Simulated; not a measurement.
## CH5BrSSi: single-point calculation

CH5BrSSi, computed with RKS PBE0-D4/def2-TZVPP.

The geometry is a transition state. The reaction was set up to form Br2–H4 and to break Si1–Br2 and S3–H4 (atoms counted from 1 in the order of the input); sticks are drawn by distance alone. The geometry comes from this level: PBE0-D4/def2-TZVP.

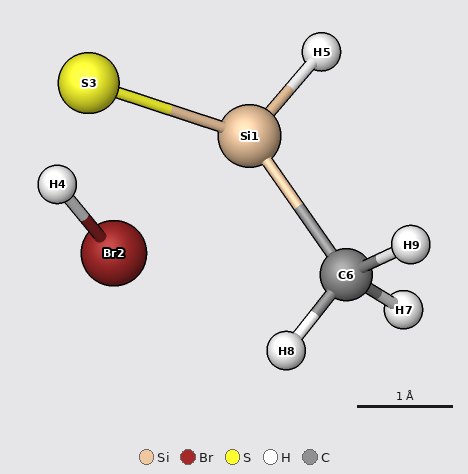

Figure 1. The structure (ball-and-stick view, seen at a tilt; atoms are numbered from 1 in the order of the input). Bond lengths as drawn: Br–H 1.49 Å, C–H 1.09 to 1.10 Å, C–Si 1.85 Å, H–Si 1.49 Å and S–Si 1.97 Å.

## Input file
```yaml
crystal:
  periodic: [false, false, false]
  atoms:
    - {symbol: Si, position_ang: [-0.596523, 0.466019, -0.205432]}
    - {symbol: Br, position_ang: [0.969611, -0.843098, -2.240706]}
    - {symbol: S, position_ang: [-2.199567, -0.565034, -0.717906]}
    - {symbol: H, position_ang: [-0.476607, -1.061053, -1.952429]}
    - {symbol: H, position_ang: [-0.304247, 1.810882, -0.763372]}
    - {symbol: C, position_ang: [0.496424, 0.095797, 1.239747]}
    - {symbol: H, position_ang: [1.506980, 0.476607, 1.080519]}
    - {symbol: H, position_ang: [0.526459, -0.975708, 1.439053]}
    - {symbol: H, position_ang: [0.077369, 0.595586, 2.120525]}
basis:
  gaussian: {orbitals: def2-TZVPP}
hamiltonian: {xc: pbe0, dispersion: d4}
output: {orbitals: {seedname: orbitals}}
```

Launch command:
```bash
dft run in.yaml --threads 8 --pin off --events-out ev --progress --plain --max-ram 19148MiB
```

## The program's output
```
Functional definition: PBE0
  name "PBE0"
  cite "Adamo & Barone, J. Chem. Phys. 110, 6158 (1999) doi:10.1063/1.478522"
  cite "Perdew, Burke & Ernzerhof, Phys. Rev. Lett. 77, 3865 (1996) doi:10.1103/PhysRevLett.77.3865"
  parent pbe
  parameter a = 0.25
  parameter kappa = 0.804
  parameter beta = 0.06672455060314922
  exchange = (1 - a)*pbe_x(kappa = kappa, mu = beta*pi^2/3) + a*exact_x
  correlation = pbe_c(beta = beta)
1494 factors; their error is unknown
mean field evaluation 1: about -89857.0043 eV, gradient 5.0e1 eV
mean field evaluation 2: about -89855.1444 eV, gradient 5.3e1 eV
mean field evaluation 4: about -89862.5804 eV, gradient 2.3e0 eV
mean field evaluation 8: about -89862.5874 eV, gradient 3.6e-2 eV
mean field evaluation 16: about -89863.0431 eV, gradient 1.3e-4 eV
mean field -89863.04306730 eV, -3302.4059213650 hartree, gradient 2.4e-5 eV, S^2 0.000000; 0 other end points of the search recorded, 0 dependent functions left out
reference -89863.04309735 eV, -3302.4059224694 hartree; 38, 38 occupied and 195, 195 virtual orbitals, 1494 factors
Total energy: -89863.26269936 eV, -3302.4139926943 hartree
```

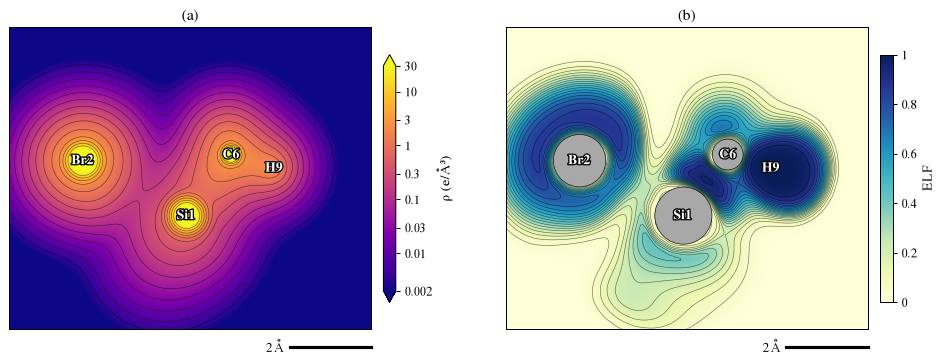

Figure 2. (a) electron density; (b) electron localisation function on the plane of atoms Si1, C6 and H9. Grey discs, where drawn, cover atomic cores. The section cuts through Si, Br, C and H sites. Si1···Br2 (2.88 Å): ρ at the midpoint is about 0.22 e/Å³, with its minimum of 0.18 e/Å³ about 1.2 Å from Si; the ELF peaks at about 0.70 between the atoms.

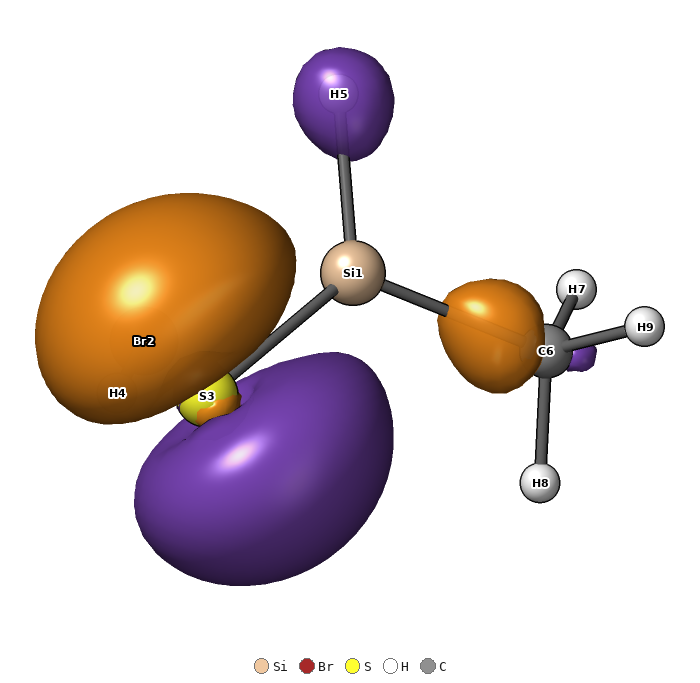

Figure 3. The HOMO at ±0.15 Å⁻³ᐟ² (orange and purple are the two phases), seen from the side. Its energy is −6.97 eV.

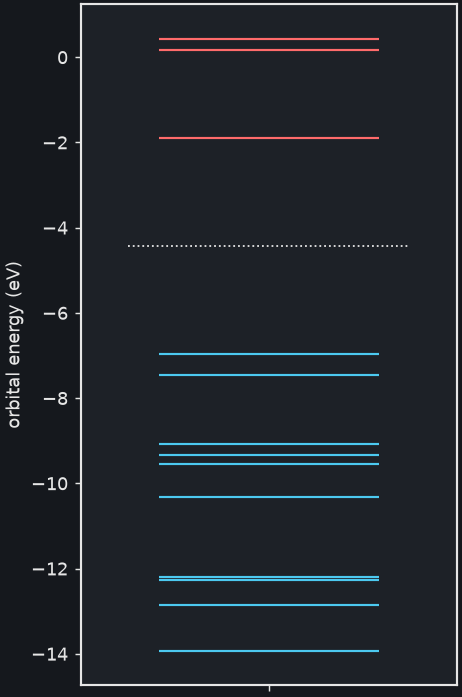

Figure 4. Orbital energies near the frontier; the dotted line parts filled from empty levels, and levels within 0.02 eV of each other stand side by side. Highest filled −6.97 eV, lowest empty −1.90 eV, 5.07 eV apart.

## Key numbers

```json
{"quantity": "outcome", "value": "converged"}
{"quantity": "total energy", "value": "−89863.2627 eV"}
{"quantity": "mean-field energy", "value": "−89863.0431 eV"}
{"quantity": "dispersion energy", "value": "−0.2196 eV"}
{"quantity": "SCF solution under orbital rotations", "value": "stable"}
{"quantity": "HOMO", "value": "−6.97 eV"}
{"quantity": "LUMO", "value": "−1.90 eV"}
{"quantity": "hardware", "value": "8 threads of Arm Neoverse V1, 23 GiB of memory available, shared host"}
{"quantity": "wall time", "value": "2.9 s (CPU time 17 s)"}
{"quantity": "peak memory", "value": "0.71 GiB"}
```
